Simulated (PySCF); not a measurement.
# Changing the system itself: BeP⁻

Aim: change spin, charge, geometry, field or solvent of BeP⁻, one at a time, and compare with the base run.

The runs use PySCF 2.14.0; each script names its method and basis.

1 further run of the same task is left out (it didn't finish).

### Step 1. The system as given

BeP⁻: 2 atoms, charge -1, spin multiplicity 1.

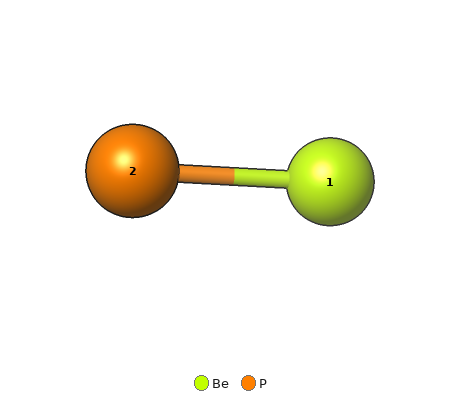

As it starts; beryllium green, phosphorus orange; atoms are numbered from 1 in the order of the file.

### Step 2. The run that the others are compared with

Contents of input.py:

```python
from pyscf import gto, dft

mol = gto.M(
    atom='Be 0 0 0; P 0 0 2.125',
    basis='6-31+g*',
    charge=-1,
    spin=0,
    verbose=4,
)
mf = dft.UKS(mol, xc='pbesol')
mf = mf.newton()
mf.kernel()
mf.analyze()
print('orbital energies (hartree):', [e[max(0, n-3):n+3].round(4) for e, n in zip(mf.mo_energy, mol.nelec)])
```

Command:

```bash
$ OMP_NUM_THREADS=1 python input.py
```

Its log is not repeated here.

Base result: E(SCF) = -355.139099 Eh, 7 macro-iterations.

The bond length is a typed value, not an optimised one. The dipole of an ion depends on the origin.

### Step 3. PCM, ε = 32.6

Edit 1 changes solvent: none (gas phase) → PCM, ε = 32.6.

Changes to input.py since step 2:

```diff
@@ -1,2 +1,2 @@
-from pyscf import gto, dft
+from pyscf import gto, dft, solvent
 
@@ -10,2 +10,4 @@
 mf = dft.UKS(mol, xc='pbesol')
+mf = solvent.PCM(mf)
+mf.with_solvent.eps = 32.6
 mf = mf.newton()
```

Command:

```bash
$ OMP_NUM_THREADS=1 python input.py
```

The log of the run:

```text
PySCF version 2.14.0

[INPUT] verbose = 4
[INPUT] num. atoms = 2
[INPUT] num. electrons = 20
[INPUT] charge = -1
[INPUT] spin (= nelec alpha-beta = 2S) = 0
[INPUT] symmetry False subgroup None
[INPUT] Mole.unit = angstrom
[INPUT] Symbol           X                Y                Z      unit          X                Y                Z       unit  Magmom
[INPUT]  1 Be     0.000000000000   0.000000000000   0.000000000000 AA    0.000000000000   0.000000000000   0.000000000000 Bohr   0.0
[INPUT]  2 P      0.000000000000   0.000000000000   2.125000000000 AA    0.000000000000   0.000000000000   4.015668014701 Bohr   0.0

nuclear repulsion = 14.9414741906824
number of shells = 18
number of NR pGTOs = 86
number of NR cGTOs = 40
basis = 6-31+g*
ecp = {}

******** <class 'pyscf.soscf.newton_ah.SecondOrderPCMUKS'> ********
method = SecondOrderPCMUKS
initial guess = minao
damping factor = 0
level_shift factor = 0
DIIS = <class 'pyscf.scf.diis.CDIIS'>
diis_start_cycle = 1
diis_space = 8
diis_damp = 0
SCF conv_tol = 1e-09
SCF conv_tol_grad = None
SCF max_cycles = 50
direct_scf = True
direct_scf_tol = 1e-13
number electrons alpha = 10  beta = 10
XC library pyscf.dft.libxc version 7.0.0
    S. Lehtola, C. Steigemann, M. J.T. Oliveira, and M. A.L. Marques.,  SoftwareX 7, 1–5 (2018)
XC functionals = pbesol
    J. P. Perdew, A. Ruzsinszky, G. I. Csonka, O. A. Vydrov, G. E. Scuseria, L. A. Constantin, X. Zhou, and K. Burke.,  Phys. Rev. Lett. 100, 136406 (2008)
    J. P. Perdew, A. Ruzsinszky, G. I. Csonka, O. A. Vydrov, G. E. Scuseria, L. A. Constantin, X. Zhou, and K. Burke.,  Phys. Rev. Lett. 100, 136406 (2008)
radial grids:
    Treutler-Ahlrichs [JCP 102, 346 (1995); DOI:10.1063/1.469408] (M4) radial grids

becke partition: Becke, JCP 88, 2547 (1988); DOI:10.1063/1.454033
pruning grids: <function nwchem_prune>
grids dens level: 3
symmetrized grids: False
atomic radii adjust function: <function treutler_atomic_radii_adjust>
small_rho_cutoff = 0
******** <class 'pyscf.solvent.pcm.PCM'> (In testing) ********

WARN: PCM is an experimental feature. It is still in testing.
Features and APIs may be changed in the future.

lebedev_order = 29 (302 grids per sphere)
eps = 32.6
frozen = False
******** <class 'pyscf.solvent._attach_solvent.PCMUKS'> Newton solver flags ********
SCF tol = 1e-09
conv_tol_grad = None
max. SCF cycles = 50
direct_scf = True
direct_scf_tol = 1e-13
max_cycle_inner = 12
max_stepsize = 0.05
ah_start_tol = 1e+09
ah_level_shift = 0
ah_conv_tol = 1e-12
ah_lindep = 1e-14
ah_start_cycle = 1
ah_max_cycle = 40
ah_grad_trust_region = 2.5
kf_interval = 4
kf_trust_region = 5
canonicalization = True
Set conv_tol_grad to 3.16228e-05
tot grids = 32904
PCM E_diel = -0.00211433664458567
[... the frontier-level lines of each cycle are left out ...]
PCM E_diel = -0.238078244463377
Solvent Energy = -0.238078244463377
Initial guess E= -355.09205065799  |g|= 0.383482
PCM E_diel = -0.15664148424916
PCM E_diel = -0.16067817996793
PCM E_diel = -0.147319296821895
PCM E_diel = -0.153345072210302
Solvent Energy = -0.153345072210302
macro= 0  E= -355.234485674225  delta_E= -0.142435  |g|= 0.0285417  4 KF 23 JK
PCM E_diel = -0.138875266935259
PCM E_diel = -0.144976878037043
Solvent Energy = -0.144976878037043
macro= 1  E= -355.24439061166  delta_E= -0.00990494  |g|= 0.038257  2 KF 6 JK
PCM E_diel = -0.140502136826852
PCM E_diel = -0.13840099363758
PCM E_diel = -0.138411067963513
Solvent Energy = -0.138411067963513
macro= 2  E= -355.245286370372  delta_E= -0.000895759  |g|= 0.00436328  3 KF 9 JK
PCM E_diel = -0.137519722444678
PCM E_diel = -0.137625476408616
Solvent Energy = -0.137625476408616
macro= 3  E= -355.245299483099  delta_E= -1.31127e-05  |g|= 0.0024005  2 KF 5 JK
PCM E_diel = -0.137032249753885
PCM E_diel = -0.137070831834075
Solvent Energy = -0.137070831834075
macro= 4  E= -355.245308858801  delta_E= -9.3757e-06  |g|= 0.001817  2 KF 5 JK
PCM E_diel = -0.136682066234504
PCM E_diel = -0.136717076673294
Solvent Energy = -0.136717076673294
macro= 5  E= -355.245311065581  delta_E= -2.20678e-06  |g|= 0.00091094  2 KF 5 JK
PCM E_diel = -0.136510123294418
PCM E_diel = -0.136521053147588
Solvent Energy = -0.136521053147588
macro= 6  E= -355.245312467504  delta_E= -1.40192e-06  |g|= 0.000696959  2 KF 5 JK
PCM E_diel = -0.136377115713582
PCM E_diel = -0.136389198193678
Solvent Energy = -0.136389198193678
macro= 7  E= -355.245312776553  delta_E= -3.09049e-07  |g|= 0.000345758  2 KF 5 JK
PCM E_diel = -0.136309025304706
PCM E_diel = -0.136313875620221
Solvent Energy = -0.136313875620221
macro= 8  E= -355.245312977587  delta_E= -2.01034e-07  |g|= 0.000264319  2 KF 5 JK
PCM E_diel = -0.136259212570821
Solvent Energy = -0.136259212570821
macro= 9  E= -355.245313038546  delta_E= -6.09595e-08  |g|= 0.000135791  1 KF 4 JK
PCM E_diel = -0.13622825694923
Solvent Energy = -0.13622825694923
macro= 10  E= -355.245313058506  delta_E= -1.99591e-08  |g|= 8.13977e-05  1 KF 4 JK
PCM E_diel = -0.136210277990018
Solvent Energy = -0.136210277990018
macro= 11  E= -355.245313065219  delta_E= -6.71298e-09  |g|= 4.77774e-05  1 KF 4 JK
PCM E_diel = -0.136200451241886
Solvent Energy = -0.136200451241886
macro= 12  E= -355.245313067421  delta_E= -2.20217e-09  |g|= 2.78144e-05  1 KF 3 JK
PCM E_diel = -0.136195325395587
Solvent Energy = -0.136195325395587
macro= 13  E= -355.245313067979  delta_E= -5.57918e-10  |g|= 1.61394e-05  1 KF 2 JK
Canonicalize SCF orbitals
macro X = 14  E=-355.245313067979  |g|= 1.61394e-05  total 27 KF 100 JK
converged SCF energy = -355.245313067979  <S^2> = 5.4711791e-13  2S+1 = 1
**** SCF Summaries ****
Total Energy =                        -355.245313067978657
Nuclear Repulsion Energy =              14.941474190682355
One-electron Energy =                 -526.082495266647925
Two-electron Energy =                  156.031903333382530
Two-electron Coulomb Energy =          181.325760018600931
DFT Exchange-Correlation Energy =      -25.293856685218390
**** MO energy ****
                             alpha | beta                alpha | beta
MO #1   energy= -76.0788009676439  | -76.0788009687123  occ= 1 | 1
MO #2   energy= -6.21346148865617  | -6.2134614897976   occ= 1 | 1
MO #3   energy= -4.44229694576066  | -4.44229694608344  occ= 1 | 1
MO #4   energy= -4.43801268556212  | -4.43801268778666  occ= 1 | 1
MO #5   energy= -4.4380126855621   | -4.43801268778663  occ= 1 | 1
MO #6   energy= -3.84504021865102  | -3.84504021332712  occ= 1 | 1
MO #7   energy= -0.426008905688244 | -0.426008915436022 occ= 1 | 1
MO #8   energy= -0.201363228040836 | -0.201363226722895 occ= 1 | 1
MO #9   energy= -0.139544358174506 | -0.139544358205314 occ= 1 | 1
MO #10  energy= -0.139544358174505 | -0.139544358205313 occ= 1 | 1
MO #11  energy= -0.103728899400998 | -0.103728893722247 occ= 0 | 0
MO #12  energy= -0.0178515982865804 | -0.0178515862839256 occ= 0 | 0
MO #13  energy= -0.0178515982865796 | -0.017851586283925 occ= 0 | 0
MO #14  energy= 0.00758316883044295 | 0.00758316102181171 occ= 0 | 0
MO #15  energy= 0.0400263798610415 | 0.0400263288865196 occ= 0 | 0
MO #16  energy= 0.0431347684115232 | 0.04313474562595   occ= 0 | 0
MO #17  energy= 0.0431347684115266 | 0.0431347456259534 occ= 0 | 0
MO #18  energy= 0.0624267864416991 | 0.0624267634455176 occ= 0 | 0
MO #19  energy= 0.0865292206479194 | 0.0865291957847272 occ= 0 | 0
MO #20  energy= 0.0865292206479222 | 0.0865291957847316 occ= 0 | 0
MO #21  energy= 0.100754168612522  | 0.100754147429177  occ= 0 | 0
MO #22  energy= 0.142036563708441  | 0.14203655583503   occ= 0 | 0
MO #23  energy= 0.327136045386018  | 0.32713603500699   occ= 0 | 0
MO #24  energy= 0.335117595348911  | 0.335117608781662  occ= 0 | 0
MO #25  energy= 0.335117595348918  | 0.33511760878167   occ= 0 | 0
MO #26  energy= 0.442467808343763  | 0.442467802746311  occ= 0 | 0
MO #27  energy= 0.464624581641293  | 0.464624576933288  occ= 0 | 0
MO #28  energy= 0.464624581641336  | 0.464624576933328  occ= 0 | 0
MO #29  energy= 0.505028476618877  | 0.505028478011834  occ= 0 | 0
MO #30  energy= 0.538898209666398  | 0.538898203769457  occ= 0 | 0
MO #31  energy= 0.635092262586808  | 0.635092262832516  occ= 0 | 0
MO #32  energy= 0.635092262586809  | 0.635092262832516  occ= 0 | 0
MO #33  energy= 0.712877835817754  | 0.712877829117849  occ= 0 | 0
MO #34  energy= 0.712884588186794  | 0.712884581486607  occ= 0 | 0
MO #35  energy= 0.837222566026436  | 0.837222569112817  occ= 0 | 0
MO #36  energy= 0.84861117664328   | 0.848611226749907  occ= 0 | 0
MO #37  energy= 0.848627223009754  | 0.84862727311716   occ= 0 | 0
MO #38  energy= 1.00552262536369   | 1.00552264152966   occ= 0 | 0
MO #39  energy= 1.00552262536369   | 1.00552264152966   occ= 0 | 0
MO #40  energy= 1.28739175097961   | 1.28739175148766   occ= 0 | 0

To work with the spin densities directly, `use mulliken_meta_spin()` only printing them here.

 ** Mulliken spin pop alpha/beta on meta-lowdin orthogonal AOs **
 ** Mulliken Spin Density (per AO)  **
spin_pop of  0 Be 1s       -0.00000
spin_pop of  0 Be 2s        0.00000
spin_pop of  0 Be 3s        0.00000
spin_pop of  0 Be 4s        0.00000
spin_pop of  0 Be 2px       0.00000
spin_pop of  0 Be 2py       0.00000
spin_pop of  0 Be 2pz       0.00000
spin_pop of  0 Be 3px       0.00000
spin_pop of  0 Be 3py       0.00000
spin_pop of  0 Be 3pz      -0.00000
spin_pop of  0 Be 4px      -0.00000
spin_pop of  0 Be 4py      -0.00000
spin_pop of  0 Be 4pz      -0.00000
spin_pop of  0 Be 3dxy      0.00000
spin_pop of  0 Be 3dyz     -0.00000
spin_pop of  0 Be 3dz^2     0.00000
spin_pop of  0 Be 3dxz     -0.00000
spin_pop of  0 Be 3dx2-y2   -0.00000
spin_pop of  1 P 1s        0.00000
spin_pop of  1 P 2s        0.00000
spin_pop of  1 P 3s        0.00000
spin_pop of  1 P 4s        0.00000
spin_pop of  1 P 5s       -0.00000
spin_pop of  1 P 2px      -0.00000
spin_pop of  1 P 2py      -0.00000
spin_pop of  1 P 2pz       0.00000
spin_pop of  1 P 3px      -0.00000
spin_pop of  1 P 3py      -0.00000
spin_pop of  1 P 3pz      -0.00000
spin_pop of  1 P 4px       0.00000
spin_pop of  1 P 4py       0.00000
spin_pop of  1 P 4pz      -0.00000
spin_pop of  1 P 5px      -0.00000
spin_pop of  1 P 5py      -0.00000
spin_pop of  1 P 5pz      -0.00000
spin_pop of  1 P 3dxy      0.00000
spin_pop of  1 P 3dyz      0.00000
spin_pop of  1 P 3dz^2    -0.00000
spin_pop of  1 P 3dxz      0.00000
spin_pop of  1 P 3dx2-y2    0.00000
 ** Mulliken Spin Density (per atom)  **
spin density of  0 Be =      0.00000
spin density of  1 P =     -0.00000
 ** Mulliken pop alpha/beta on meta-lowdin orthogonal AOs **
 ** Mulliken pop       alpha | beta **
pop of  0 Be 1s        0.99983 | 0.99983
pop of  0 Be 2s        0.43555 | 0.43555
pop of  0 Be 3s        0.00191 | 0.00191
pop of  0 Be 4s        0.00053 | 0.00053
pop of  0 Be 2px       0.09327 | 0.09327
pop of  0 Be 2py       0.09327 | 0.09327
pop of  0 Be 2pz       0.00811 | 0.00811
pop of  0 Be 3px       0.00001 | 0.00001
pop of  0 Be 3py       0.00001 | 0.00001
pop of  0 Be 3pz       0.00377 | 0.00377
pop of  0 Be 4px       0.00079 | 0.00079
pop of  0 Be 4py       0.00079 | 0.00079
pop of  0 Be 4pz       0.00036 | 0.00036
pop of  0 Be 3dxy      0.00000 | 0.00000
pop of  0 Be 3dyz      0.00019 | 0.00019
pop of  0 Be 3dz^2     0.00004 | 0.00004
pop of  0 Be 3dxz      0.00019 | 0.00019
pop of  0 Be 3dx2-y2    0.00000 | 0.00000
pop of  1 P 1s        1.00000 | 1.00000
pop of  1 P 2s        0.99966 | 0.99966
pop of  1 P 3s        0.97240 | 0.97240
pop of  1 P 4s        0.00251 | 0.00251
pop of  1 P 5s        0.00018 | 0.00018
pop of  1 P 2px       0.99991 | 0.99991
pop of  1 P 2py       0.99991 | 0.99991
pop of  1 P 2pz       0.99988 | 0.99988
pop of  1 P 3px       0.86685 | 0.86685
pop of  1 P 3py       0.86685 | 0.86685
pop of  1 P 3pz       0.57161 | 0.57161
pop of  1 P 4px       0.03716 | 0.03716
pop of  1 P 4py       0.03716 | 0.03716
pop of  1 P 4pz       0.00140 | 0.00140
pop of  1 P 5px       0.00086 | 0.00086
pop of  1 P 5py       0.00086 | 0.00086
pop of  1 P 5pz       0.00018 | 0.00018
pop of  1 P 3dxy      0.00000 | 0.00000
pop of  1 P 3dyz      0.00097 | 0.00097
pop of  1 P 3dz^2     0.00209 | 0.00209
pop of  1 P 3dxz      0.00097 | 0.00097
pop of  1 P 3dx2-y2    0.00000 | 0.00000
In total            10.00000 | 10.00000
 ** Mulliken atomic charges   ( Nelec_alpha | Nelec_beta ) **
charge of  0Be =      0.72278  (     1.63861      1.63861 )
charge of  1P =     -1.72278  (     8.36139      8.36139 )

WARN: System has nonzero charge -1; the dipole moment is origin-dependent.
Location of origin: [0. 0. 0.]

Dipole moment(X, Y, Z, Debye): -0.00000, -0.00000, -14.82594
orbital energies (hartree): [array([-0.2014, -0.1395, -0.1395, -0.1037, -0.0179, -0.0179]), array([-0.2014, -0.1395, -0.1395, -0.1037, -0.0179, -0.0179])]
```

Wall time 23 s (1 thread of Arm Neoverse N1, shared host); peak memory 0.21 GiB.

Result: E(SCF) = -355.245313 Eh (-2.8902 eV from the base), 14 macro-iterations.

### Step 4. Quintet

Edit 2 changes spin (2S): 0 → 4.

Changes to input.py since step 2:

```diff
@@ -6,3 +6,3 @@
     charge=-1,
-    spin=0,
+    spin=4,
     verbose=4,
```

Command:

```bash
$ OMP_NUM_THREADS=1 python input.py
```

The log of the run:

```text
[... 6 set-up lines left out, the same as in an earlier log ...]
[INPUT] spin (= nelec alpha-beta = 2S) = 4
[... 13 set-up lines left out, the same as in an earlier log ...]
******** <class 'pyscf.soscf.newton_ah.SecondOrderUKS'> ********
method = SecondOrderUKS
[... 12 set-up lines left out, the same as in an earlier log ...]
number electrons alpha = 12  beta = 8
[... 14 set-up lines left out, the same as in an earlier log ...]
******** <class 'pyscf.dft.uks.UKS'> Newton solver flags ********
[... 20 set-up lines left out, the same as in an earlier log ...]
[... the frontier-level lines of each cycle are left out ...]
[... 1 set-up line left out, the same as in an earlier log ...]
[... 1 set-up line left out, the same as in an earlier log ...]
[... 1 set-up line left out, the same as in an earlier log ...]
Initial guess E= -355.040251774756  |g|= 0.127307
macro= 0  E= -355.076200997752  delta_E= -0.0359492  |g|= 0.086678  3 KF 19 JK
macro= 1  E= -355.077467690322  delta_E= -0.00126669  |g|= 6.35137e-05  3 KF 11 JK
macro= 2  E= -355.077467690322  delta_E= -5.68434e-14  |g|= 4.90827e-06  1 KF 2 JK
Canonicalize SCF orbitals
macro X = 3  E=-355.077467690322  |g|= 4.90827e-06  total 8 KF 36 JK

converged SCF energy = -355.077467690322  <S^2> = 6.0031195  2S+1 = 5.0012476
**** SCF Summaries ****
Total Energy =                        -355.077467690322464
Nuclear Repulsion Energy =              14.941474190682355
One-electron Energy =                 -523.587424997657990
Two-electron Energy =                  153.568483116653198
Two-electron Coulomb Energy =          178.833924157193394
DFT Exchange-Correlation Energy =      -25.265441040540189
**** MO energy ****
                             alpha | beta                alpha | beta
MO #1   energy= -76.0120134204548  | -76.0050903981915  occ= 1 | 1
MO #2   energy= -6.15137943028842  | -6.14370976168264  occ= 1 | 1
MO #3   energy= -4.38202572271083  | -4.37036923250161  occ= 1 | 1
MO #4   energy= -4.38108980592678  | -4.36873324984914  occ= 1 | 1
MO #5   energy= -4.37166286642088  | -4.3655990955202   occ= 1 | 1
MO #6   energy= -3.67193995323527  | -3.66182730020326  occ= 1 | 1
MO #7   energy= -0.378975636675611 | -0.316051514997879 occ= 1 | 1
MO #8   energy= -0.110997272985142 | -0.0754911599703438 occ= 1 | 1
MO #9   energy= -0.0807849427108095 | -0.0107794501830148 occ= 1 | 0
MO #10  energy= -0.0782210388950696 | -0.00414998672040586 occ= 1 | 0
MO #11  energy= -0.00599590987486516 | 0.0685526161055592 occ= 1 | 0
MO #12  energy= 0.0705124484152769 | 0.122100106904718  occ= 1 | 0
MO #13  energy= 0.0784312029339275 | 0.124370241928428  occ= 0 | 0
MO #14  energy= 0.0935022815131104 | 0.130727254788574  occ= 0 | 0
MO #15  energy= 0.113121833364     | 0.164651987946267  occ= 0 | 0
MO #16  energy= 0.122045364346079  | 0.169458280104009  occ= 0 | 0
MO #17  energy= 0.129649576206975  | 0.172892602981885  occ= 0 | 0
MO #18  energy= 0.151010063701007  | 0.178277886801764  occ= 0 | 0
MO #19  energy= 0.17032753487675   | 0.200996794505836  occ= 0 | 0
MO #20  energy= 0.170515064213973  | 0.207356165103946  occ= 0 | 0
MO #21  energy= 0.195056147228504  | 0.229807041580586  occ= 0 | 0
MO #22  energy= 0.233711480425172  | 0.285770561668417  occ= 0 | 0
MO #23  energy= 0.423070148259773  | 0.473581132137059  occ= 0 | 0
MO #24  energy= 0.446719330844739  | 0.488843420543364  occ= 0 | 0
MO #25  energy= 0.453972859676643  | 0.498329824766505  occ= 0 | 0
MO #26  energy= 0.53580972786653   | 0.57444087691268   occ= 0 | 0
MO #27  energy= 0.540725075381444  | 0.592096086308098  occ= 0 | 0
MO #28  energy= 0.542876814342305  | 0.597103160495521  occ= 0 | 0
MO #29  energy= 0.595649300920333  | 0.644200697655595  occ= 0 | 0
MO #30  energy= 0.631312414511168  | 0.674864716851255  occ= 0 | 0
MO #31  energy= 0.696983908482176  | 0.755553991129411  occ= 0 | 0
MO #32  energy= 0.698066321391306  | 0.761990159693828  occ= 0 | 0
MO #33  energy= 0.728890612807612  | 0.824180736765216  occ= 0 | 0
MO #34  energy= 0.728960566274008  | 0.824209086505253  occ= 0 | 0
MO #35  energy= 0.919552104239375  | 0.974621003700874  occ= 0 | 0
MO #36  energy= 0.96392900175863   | 1.03651909307644   occ= 0 | 0
MO #37  energy= 0.965921388349573  | 1.03658846926554   occ= 0 | 0
MO #38  energy= 1.09733962449504   | 1.16046862566675   occ= 0 | 0
MO #39  energy= 1.09799451107156   | 1.17098621119853   occ= 0 | 0
MO #40  energy= 1.38189393268772   | 1.44197437404006   occ= 0 | 0

To work with the spin densities directly, `use mulliken_meta_spin()` only printing them here.

 ** Mulliken spin pop alpha/beta on meta-lowdin orthogonal AOs **
 ** Mulliken Spin Density (per AO)  **
spin_pop of  0 Be 1s        0.00005
spin_pop of  0 Be 2s        0.66875
spin_pop of  0 Be 3s        0.01454
spin_pop of  0 Be 4s        0.02869
spin_pop of  0 Be 2px       0.42193
spin_pop of  0 Be 2py       0.27846
spin_pop of  0 Be 2pz       0.08629
spin_pop of  0 Be 3px       0.07461
spin_pop of  0 Be 3py       0.04749
spin_pop of  0 Be 3pz      -0.00150
spin_pop of  0 Be 4px       0.11382
spin_pop of  0 Be 4py       0.07233
spin_pop of  0 Be 4pz       0.00457
spin_pop of  0 Be 3dxy     -0.00002
spin_pop of  0 Be 3dyz      0.00053
spin_pop of  0 Be 3dz^2     0.00232
spin_pop of  0 Be 3dxz      0.00069
spin_pop of  0 Be 3dx2-y2   -0.00000
spin_pop of  1 P 1s        0.00000
spin_pop of  1 P 2s        0.00012
spin_pop of  1 P 3s        0.02600
spin_pop of  1 P 4s        0.00328
spin_pop of  1 P 5s        0.01028
spin_pop of  1 P 2px       0.00011
spin_pop of  1 P 2py       0.00011
spin_pop of  1 P 2pz       0.00001
spin_pop of  1 P 3px       0.97678
spin_pop of  1 P 3py       0.97212
spin_pop of  1 P 3pz       0.13863
spin_pop of  1 P 4px       0.00833
spin_pop of  1 P 4py       0.00732
spin_pop of  1 P 4pz       0.00353
spin_pop of  1 P 5px       0.01104
spin_pop of  1 P 5py       0.00702
spin_pop of  1 P 5pz       0.01259
spin_pop of  1 P 3dxy     -0.00001
spin_pop of  1 P 3dyz      0.00305
spin_pop of  1 P 3dz^2     0.00190
spin_pop of  1 P 3dxz      0.00426
spin_pop of  1 P 3dx2-y2   -0.00000
 ** Mulliken Spin Density (per atom)  **
spin density of  0 Be =      1.81352
spin density of  1 P =      2.18648
 ** Mulliken pop alpha/beta on meta-lowdin orthogonal AOs **
 ** Mulliken pop       alpha | beta **
pop of  0 Be 1s        0.99985 | 0.99981
pop of  0 Be 2s        0.90618 | 0.23743
pop of  0 Be 3s        0.01805 | 0.00351
pop of  0 Be 4s        0.02934 | 0.00066
pop of  0 Be 2px       0.42193 | 0.00000
pop of  0 Be 2py       0.27846 | 0.00000
pop of  0 Be 2pz       0.10484 | 0.01855
pop of  0 Be 3px       0.07461 | 0.00000
pop of  0 Be 3py       0.04749 | 0.00000
pop of  0 Be 3pz       0.00754 | 0.00904
pop of  0 Be 4px       0.11382 | 0.00000
pop of  0 Be 4py       0.07234 | 0.00000
pop of  0 Be 4pz       0.00477 | 0.00020
pop of  0 Be 3dxy      0.00000 | 0.00003
pop of  0 Be 3dyz      0.00053 | 0.00000
pop of  0 Be 3dz^2     0.00244 | 0.00012
pop of  0 Be 3dxz      0.00069 | 0.00000
pop of  0 Be 3dx2-y2    0.00000 | 0.00000
pop of  1 P 1s        1.00000 | 1.00000
pop of  1 P 2s        0.99964 | 0.99952
pop of  1 P 3s        0.99244 | 0.96643
pop of  1 P 4s        0.00364 | 0.00036
pop of  1 P 5s        0.01084 | 0.00056
pop of  1 P 2px       0.99993 | 0.99982
pop of  1 P 2py       0.99993 | 0.99981
pop of  1 P 2pz       0.99992 | 0.99991
pop of  1 P 3px       0.97692 | 0.00014
pop of  1 P 3py       0.97226 | 0.00014
pop of  1 P 3pz       0.89704 | 0.75841
pop of  1 P 4px       0.00836 | 0.00003
pop of  1 P 4py       0.00735 | 0.00003
pop of  1 P 4pz       0.00477 | 0.00124
pop of  1 P 5px       0.01105 | 0.00001
pop of  1 P 5py       0.00704 | 0.00001
pop of  1 P 5pz       0.01285 | 0.00026
pop of  1 P 3dxy      0.00000 | 0.00001
pop of  1 P 3dyz      0.00305 | 0.00000
pop of  1 P 3dz^2     0.00586 | 0.00396
pop of  1 P 3dxz      0.00426 | 0.00000
pop of  1 P 3dx2-y2    0.00000 | 0.00000
In total            12.00000 | 8.00000
 ** Mulliken atomic charges   ( Nelec_alpha | Nelec_beta ) **
charge of  0Be =     -0.35224  (     3.08288      1.26936 )
charge of  1P =     -0.64776  (     8.91712      6.73064 )

WARN: System has nonzero charge -1; the dipole moment is origin-dependent.
Location of origin: [0. 0. 0.]

Dipole moment(X, Y, Z, Debye):  0.00000, -0.00000, -0.03302
orbital energies (hartree): [array([-0.0782, -0.006 ,  0.0705,  0.0784,  0.0935,  0.1131]), array([-3.6618, -0.3161, -0.0755, -0.0108, -0.0041,  0.0686])]
```

Run time: 7.5 s. Hardware: 1 thread of Arm Neoverse N1, shared host.

This run: E(SCF) = -355.077468 Eh (+1.6771 eV from the base), 3 macro-iterations, ⟨S²⟩ = 6.003.

This is not the lowest spin state: the same input with spin=0 ends 1.68 eV lower.

[end of part 1 of 3]
